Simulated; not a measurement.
**GeNHO (singlet): correlated methods under varied settings**

Aim: run GeNHO (singlet) at one geometry under a spread of methods and options, and see what each costs and gives.

Method: the settings change from run to run; program: unnamed code, Gaussian basis.

13 further runs of the same task are left out: 3 that didn't finish, 10 set aside as unsound or not needed. Runs told in other sessions of the task aren't counted.

## Step 1: The geometry

The geometry is a PBE0/def2-TZVP stationary point (not a proven minimum). No spin-orbit coupling is included. The filled d shell of Ge may be among the frozen orbitals whatever the setting's name suggests.

4 atoms, charge 0, spin multiplicity 1.

Atoms are counted from 1 here; the program's logs count them from 0.

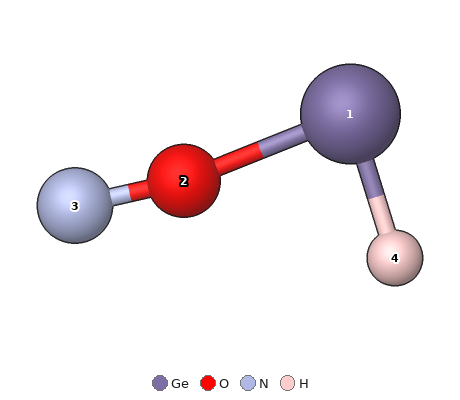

The structure; germanium purple, oxygen red, nitrogen light blue, hydrogen pink; atoms are numbered from 1 in the order of the file.

Coordinates:

```mol
GeHNO
  3D, bonds by distance, orders not assigned

  4  3  0  0  0  0  0  0  0  0999 V2000
    0.0000   -0.0344    0.7053 Ge  0  0
    0.0000    0.0834   -1.1837 O   0  0
    0.0000   -0.0288   -2.3540 N   0  0
    0.0000    1.5552    0.6688 H   0  0
  1  2  8  0
  1  4  8  0
  2  3  8  0
M  END
```

## Step 2: MP2 on RHF/def2-SVP

Input file in.yaml:

```yaml
crystal:
  periodic: [false, false, false]
  atoms:
    - {symbol: Ge, position_ang: [0.000000, -0.034402, 0.705336]}
    - {symbol: O, position_ang: [0.000000, 0.083408, -1.183652]}
    - {symbol: N, position_ang: [0.000000, -0.028781, -2.354015]}
    - {symbol: H, position_ang: [0.000000, 1.555244, 0.668777]}
basis:
  gaussian: {orbitals: def2-SVP}
magnetization: {spin_polarized: false}
correlation: {method: mp2, electrons: all}
accuracy: high
```

On the command line:

```console
$ dft run in.yaml --threads 1 --pin off --events-out ev --progress --plain --max-ram 2393MiB
```

The program printed:

```text
Functional definition: HF
  name "HF"
  cite "Fock, Z. Phys. 61, 126 (1930) doi:10.1007/BF01340294"
  parent pbe
  exchange = exact_x
  correlation = 0
1252 factors; integrals over basis functions are off by at most 4.6e-9 eV
mean field evaluation 1: about -59991.7646 eV, gradient 1.5e1 eV
mean field evaluation 2: about -59991.8451 eV, gradient 1.5e1 eV
mean field evaluation 4: about -59992.9531 eV, gradient 4.6e0 eV
mean field evaluation 8: about -59993.0605 eV, gradient 6.1e-1 eV
mean field evaluation 16: about -59993.0670 eV, gradient 1.3e-8 eV
mean field evaluation 32: about -59992.1947 eV, gradient 1.4e0 eV
mean field -59993.06699759 eV, -2204.7045473999 hartree, gradient 1.8e-8 eV, S^2 0.000000; 4 other end points of the search recorded, 0 dependent functions left out; unrestricted orbitals would lower it
unrestricted determinant -59994.14251122 eV, -2204.7440717970 hartree, S^2 1.0982
reference -59993.06699759 eV, -2204.7045473999 hartree; 24, 24 occupied and 41, 41 virtual orbitals, 1252 factors
second order -16.01536771 eV of doubles, -0.00000000 eV of singles
Total energy: -60009.08236530 eV, -2205.2931013078 hartree
```

Wall time 3.6 s (1 thread of Arm Neoverse V1, shared host).

## Step 3: CCSD(T)/6-31G

in.yaml: that of step 2 with these lines changed.

```diff
@@ -8,5 +8,6 @@
 basis:
-  gaussian: {orbitals: def2-SVP}
+  gaussian: {orbitals: 6-31G}
 magnetization: {spin_polarized: false}
-correlation: {method: mp2, electrons: all}
-accuracy: high
+hamiltonian: {xc: {name: PBE0}}
+correlation: {method: ccsd_t, electrons: all, diis_vectors: 1}
+scf: {lower_state_search: off}
```

Same command.

The program printed:

```text
Functional definition: PBE0
  name "PBE0"
  cite "Adamo & Barone, J. Chem. Phys. 110, 6158 (1999) doi:10.1063/1.478522"
  cite "Perdew, Burke & Ernzerhof, Phys. Rev. Lett. 77, 3865 (1996) doi:10.1103/PhysRevLett.77.3865"
  parent pbe
  parameter a = 0.25
  parameter kappa = 0.804
  parameter beta = 0.06672455060314922
  exchange = (1 - a)*pbe_x(kappa = kappa, mu = beta*pi^2/3) + a*exact_x
  correlation = pbe_c(beta = beta)
these checks for a lower state are left out or cut short: stability, starts, cluster_reference, orbital_swaps, neighbouring_geometries, increment
494 factors; integrals over basis functions are off by at most 5.5e-4 eV
mean field evaluation 1: about -60043.0368 eV, gradient 2.6e1 eV
mean field evaluation 2: about -60043.0678 eV, gradient 2.6e1 eV
mean field evaluation 4: about -60044.0753 eV, gradient 1.8e1 eV
mean field evaluation 8: about -60044.9886 eV, gradient 8.4e-1 eV
mean field evaluation 16: about -60044.9904 eV, gradient 1.4e-4 eV
mean field -60044.99038124 eV, -2206.6126965542 hartree, gradient 4.0e-6 eV, S^2 0.000000; 0 other end points of the search recorded, 0 dependent functions left out
reference -59991.37585899 eV, -2204.6423992027 hartree; 24, 24 occupied and 25, 25 virtual orbitals, 494 factors
second order -15.37312257 eV of doubles, -0.64178241 eV of singles
cycle   1  -13.46628449 eV  change     1.9e0 eV  update   2.1e-1
cycle   2  -14.26016684 eV  change   -7.9e-1 eV  update   9.4e-2
cycle   3  -14.39220227 eV  change   -1.3e-1 eV  update   3.9e-2
cycle   4  -14.47945570 eV  change   -8.7e-2 eV  update   2.8e-2
cycle   5  -14.52430192 eV  change   -4.5e-2 eV  update   1.5e-2
cycle   6  -14.50438094 eV  change    2.0e-2 eV  update   6.9e-3
cycle   7  -14.49952965 eV  change    4.9e-3 eV  update   5.8e-3
cycle   8  -14.49848124 eV  change    1.0e-3 eV  update   4.2e-3
cycle   9  -14.49402983 eV  change    4.5e-3 eV  update   3.5e-3
cycle  10  -14.49922184 eV  change   -5.2e-3 eV  update   1.9e-3
cycle  11  -14.49828542 eV  change    9.4e-4 eV  update   1.7e-3
cycle  12  -14.49979678 eV  change   -1.5e-3 eV  update   1.3e-3
cycle  13  -14.49962674 eV  change    1.7e-4 eV  update   1.1e-3
cycle  14  -14.50105766 eV  change   -1.4e-3 eV  update   4.9e-4
cycle  15  -14.50068099 eV  change    3.8e-4 eV  update   4.3e-4
cycle  16  -14.50088326 eV  change   -2.0e-4 eV  update   3.0e-4
cycle  17  -14.50081769 eV  change    6.6e-5 eV  update   2.3e-4
cycle  18  -14.50110674 eV  change   -2.9e-4 eV  update   8.5e-5
cycle  19  -14.50105287 eV  change    5.4e-5 eV  update   6.5e-5
cycle  20  -14.50108258 eV  change   -3.0e-5 eV  update   3.6e-5
cycle  21  -14.50108680 eV  change   -4.2e-6 eV  update   2.5e-5
perturbative correction -0.71586325 eV, -0.0263074893 hartree
WARN: these amplitudes may be one of several solutions (largest doubles amplitude 0.25, level shift 1.37 eV)
Total energy: -60006.59280903 eV, -2205.2016118026 hartree
Checks for a lower state left out: stability, starts, cluster_reference, orbital_swaps, neighbouring_geometries, increment
```

It took 2.9 s on 1 thread of Arm Neoverse V1, shared host.

From the report: correlation -15.2170 eV; T1 0.013; largest double amplitude 0.25. The orbitals are Kohn-Sham ones, so correlation energy and T1 don't compare with those on Hartree-Fock orbitals. The report flags that the cluster equations may have other roots.

## Step 4: MP2 on RHF/cc-pVDZ

in.yaml: that of step 3 with these lines changed.

```diff
@@ -8,6 +8,5 @@
 basis:
-  gaussian: {orbitals: 6-31G}
+  gaussian: {orbitals: cc-pVDZ}
 magnetization: {spin_polarized: false}
-hamiltonian: {xc: {name: PBE0}}
-correlation: {method: ccsd_t, electrons: all, diis_vectors: 1}
-scf: {lower_state_search: off}
+correlation: {method: mp2, electrons: valence}
+scf: {lower_state_search: full}
```

The command is unchanged.

The program printed:

```text
Functional definition: HF
  name "HF"
  cite "Fock, Z. Phys. 61, 126 (1930) doi:10.1007/BF01340294"
  parent pbe
  exchange = exact_x
  correlation = 0
640 factors; integrals over basis functions are off by at most 1.2e-3 eV
mean field evaluation 1: about -60001.3453 eV, gradient 1.4e1 eV
mean field evaluation 2: about -60001.4096 eV, gradient 1.4e1 eV
mean field evaluation 4: about -60002.4609 eV, gradient 3.7e0 eV
mean field evaluation 8: about -60002.5497 eV, gradient 3.9e-1 eV
mean field evaluation 16: about -60002.3681 eV, gradient 1.7e0 eV
mean field evaluation 32: about -60002.4984 eV, gradient 1.5e0 eV
mean field -60002.55071760 eV, -2205.0530676820 hartree, gradient 2.7e-6 eV, S^2 0.000000; 4 other end points of the search recorded, 0 dependent functions left out; unrestricted orbitals would lower it
mean field evaluation 64: about -60003.6104 eV, gradient 3.8e-3 eV
unrestricted determinant -60003.61038392 eV, -2205.0920097013 hartree, S^2 1.0623
11 core orbitals not correlated: weight in the atoms' cores, before any rotation towards them, 1.000 or more for the frozen orbitals, at most 0.000 for the correlated occupied ones
reference -60002.55071760 eV, -2205.0530676820 hartree; 13, 13 occupied and 36, 36 virtual orbitals, 640 factors
second order -11.77263072 eV of doubles, -0.00000000 eV of singles
Total energy: -60014.32334832 eV, -2205.4857038813 hartree
```

Wall time 3 s (1 thread of Arm Neoverse V1, shared host).

## Step 5: BCCD(T) on RHF/cc-pVDZ

in.yaml: that of step 4 with these lines changed.

```diff
@@ -10,3 +10,3 @@
 magnetization: {spin_polarized: false}
-correlation: {method: mp2, electrons: valence}
-scf: {lower_state_search: full}
+correlation: {method: bccd_t, electrons: outside_noble_gas}
+scf: {lower_state_search: light}
```

The command is unchanged.

The program printed:

```text
Functional definition: HF
  name "HF"
  cite "Fock, Z. Phys. 61, 126 (1930) doi:10.1007/BF01340294"
  parent pbe
  exchange = exact_x
  correlation = 0
640 factors; integrals over basis functions are off by at most 1.2e-3 eV
mean field evaluation 1: about -60001.3453 eV, gradient 1.4e1 eV
mean field evaluation 2: about -60001.4096 eV, gradient 1.4e1 eV
mean field evaluation 4: about -60002.4609 eV, gradient 3.7e0 eV
mean field evaluation 8: about -60002.5497 eV, gradient 3.9e-1 eV
mean field evaluation 16: about -60002.2171 eV, gradient 5.2e0 eV
mean field evaluation 32: about -60002.5501 eV, gradient 6.7e-2 eV
mean field evaluation 64: about -60001.5235 eV, gradient 2.5e-3 eV
mean field evaluation 96: about -59995.6365 eV, gradient 3.1e0 eV
mean field -60002.55071760 eV, -2205.0530676820 hartree, gradient 2.7e-6 eV, S^2 0.000000; 5 other end points of the search recorded, 0 dependent functions left out; unrestricted orbitals would lower it
mean field evaluation 128: about -60002.6841 eV, gradient 6.7e0 eV
mean field evaluation 160: about -60002.5234 eV, gradient 3.0e0 eV
mean field evaluation 192: about -60003.5920 eV, gradient 6.3e-1 eV
mean field evaluation 224: about -60002.8630 eV, gradient 1.7e0 eV
mean field evaluation 256: about -60003.5927 eV, gradient 2.3e-1 eV
mean field evaluation 288: about -60003.6089 eV, gradient 1.1e-1 eV
mean field evaluation 320: about -59996.0524 eV, gradient 1.8e1 eV
mean field evaluation 352: about -60002.5507 eV, gradient 2.8e-2 eV
determinant -60002.55071760 eV, -2205.0530676820 hartree, with singles and doubles -60014.89792913 eV, -2205.5068193366 hartree
determinant -60001.52351209 eV, -2205.0153185760 hartree, with singles and doubles -60012.80577535 eV, -2205.4299341034 hartree
unrestricted determinant -60003.61038393 eV, -2205.0920097014 hartree, S^2 1.0623
16 core orbitals not correlated: weight in the atoms' cores, before any rotation towards them, 0.991 or more for the frozen orbitals, at most 0.009 for the correlated occupied ones
reference -60002.55071760 eV, -2205.0530676820 hartree; 8, 8 occupied and 36, 36 virtual orbitals, 640 factors
second order -11.30933760 eV of doubles, -0.00000000 eV of singles
cycle   1  -11.99843925 eV  change    3.5e-1 eV  update   1.3e-1
cycle   2  -12.29722604 eV  change   -3.0e-1 eV  update   4.7e-2
cycle   3  -12.31541368 eV  change   -1.8e-2 eV  update   1.8e-2
cycle   4  -12.29059315 eV  change    2.5e-2 eV  update   7.0e-3
cycle   5  -12.29021736 eV  change    3.8e-4 eV  update   4.9e-3
cycle   6  -12.28916502 eV  change    1.1e-3 eV  update   3.2e-3
cycle   7  -12.28596921 eV  change    3.2e-3 eV  update   1.9e-3
cycle   8  -12.28495205 eV  change    1.0e-3 eV  update   9.1e-4
cycle   9  -12.28421205 eV  change    7.4e-4 eV  update   5.4e-4
cycle  10  -12.28425798 eV  change   -4.6e-5 eV  update   1.7e-4
cycle  11  -12.28416732 eV  change    9.1e-5 eV  update   8.6e-5
cycle  12  -12.28424382 eV  change   -7.6e-5 eV  update   3.4e-5
cycle  13  -12.28424490 eV  change   -1.1e-6 eV  update   1.7e-5
perturbative correction -0.83001176 eV, -0.0305023697 hartree
WARN: the results are in doubt because among natural orbitals full CI differs from the method by -0.099 eV
Total energy: -60015.66497426 eV, -2205.5350077251 hartree
In doubt: among natural orbitals full CI differs from the method by -0.099 eV
```

Wall time 13 s (1 thread of Arm Neoverse V1, shared host).

From the report: correlation -13.1143 eV; largest double amplitude 0.24. Mind the lines of doubt at the end of the log.

## Step 6: CCSD/def2-SVP

in.yaml: that of step 5 with these lines changed.

```diff
@@ -8,5 +8,6 @@
 basis:
-  gaussian: {orbitals: cc-pVDZ}
+  gaussian: {orbitals: def2-SVP, point_charges: [{charge: -0.50, position_ang: [4.421, -0.417, -0.378]}]}
 magnetization: {spin_polarized: false}
-correlation: {method: bccd_t, electrons: outside_noble_gas}
+hamiltonian: {xc: {name: PBE0}}
+correlation: {method: ccsd, electrons: outside_noble_gas}
 scf: {lower_state_search: light}
```

Same command.

The program printed:

```text
Functional definition: PBE0
  name "PBE0"
  cite "Adamo & Barone, J. Chem. Phys. 110, 6158 (1999) doi:10.1063/1.478522"
  cite "Perdew, Burke & Ernzerhof, Phys. Rev. Lett. 77, 3865 (1996) doi:10.1103/PhysRevLett.77.3865"
  parent pbe
  parameter a = 0.25
  parameter kappa = 0.804
  parameter beta = 0.06672455060314922
  exchange = (1 - a)*pbe_x(kappa = kappa, mu = beta*pi^2/3) + a*exact_x
  correlation = pbe_c(beta = beta)
637 factors; integrals over basis functions are off by at most 1.5e-3 eV
mean field evaluation 1: about -60043.5400 eV, gradient 2.9e1 eV
mean field evaluation 2: about -60043.6347 eV, gradient 2.9e1 eV
mean field evaluation 4: about -60045.3707 eV, gradient 1.6e1 eV
mean field evaluation 8: about -60045.9913 eV, gradient 8.4e-1 eV
mean field evaluation 16: about -60045.9953 eV, gradient 2.5e-3 eV
mean field evaluation 32: about -60044.9061 eV, gradient 1.1e1 eV
mean field -60045.99527515 eV, -2206.6496257244 hartree, gradient 7.1e-6 eV, S^2 0.000000; 2 other end points of the search recorded, 0 dependent functions left out; unrestricted orbitals would lower it
unrestricted determinant -59993.87559364 eV, -2204.7342627567 hartree, S^2 1.1691
16 core orbitals not correlated: weight in the atoms' cores, before any rotation towards them, 0.976 or more for the frozen orbitals, at most 0.022 for the correlated occupied ones
reference -59992.01981607 eV, -2204.6660641889 hartree; 8, 8 occupied and 41, 41 virtual orbitals, 637 factors
second order -13.24201292 eV of doubles, -0.52314557 eV of singles
cycle   1  -12.14388226 eV  change     1.1e0 eV  update   2.1e-1
cycle   2  -12.87624560 eV  change   -7.3e-1 eV  update   1.1e-1
cycle   3  -13.12019980 eV  change   -2.4e-1 eV  update   3.5e-2
cycle   4  -13.13630627 eV  change   -1.6e-2 eV  update   1.9e-2
cycle   5  -13.12553437 eV  change    1.1e-2 eV  update   1.3e-2
cycle   6  -13.12675824 eV  change   -1.2e-3 eV  update   6.1e-3
cycle   7  -13.12351014 eV  change    3.2e-3 eV  update   2.9e-3
cycle   8  -13.12139709 eV  change    2.1e-3 eV  update   1.6e-3
cycle   9  -13.12145686 eV  change   -6.0e-5 eV  update   9.3e-4
cycle  10  -13.12084745 eV  change    6.1e-4 eV  update   3.9e-4
cycle  11  -13.12089072 eV  change   -4.3e-5 eV  update   1.5e-4
cycle  12  -13.12094319 eV  change   -5.2e-5 eV  update   6.3e-5
cycle  13  -13.12094240 eV  change    7.9e-7 eV  update   4.0e-5
cycle  14  -13.12095791 eV  change   -1.6e-5 eV  update   3.1e-5
cycle  15  -13.12095058 eV  change    7.3e-6 eV  update   2.7e-5
cycle  16  -13.12094080 eV  change    9.8e-6 eV  update   2.3e-5
cycle  17  -13.12095756 eV  change   -1.7e-5 eV  update   1.7e-5
cycle  18  -13.12095015 eV  change    7.4e-6 eV  update   1.0e-5
WARN: the results are in doubt because among natural orbitals full CI differs from the method by -0.130 eV
Total energy: -60005.14076622 eV, -2205.1482502133 hartree
In doubt: among natural orbitals full CI differs from the method by -0.130 eV
```

Run time: 5.5 s. Hardware: 1 thread of Arm Neoverse V1, shared host.

From the report: correlation -13.1210 eV; T1 0.017; largest double amplitude 0.22. The orbitals are Kohn-Sham ones, so correlation energy and T1 don't compare with those on Hartree-Fock orbitals. Mind the lines of doubt at the end of the log.

(Continued in part 2 of 2.)
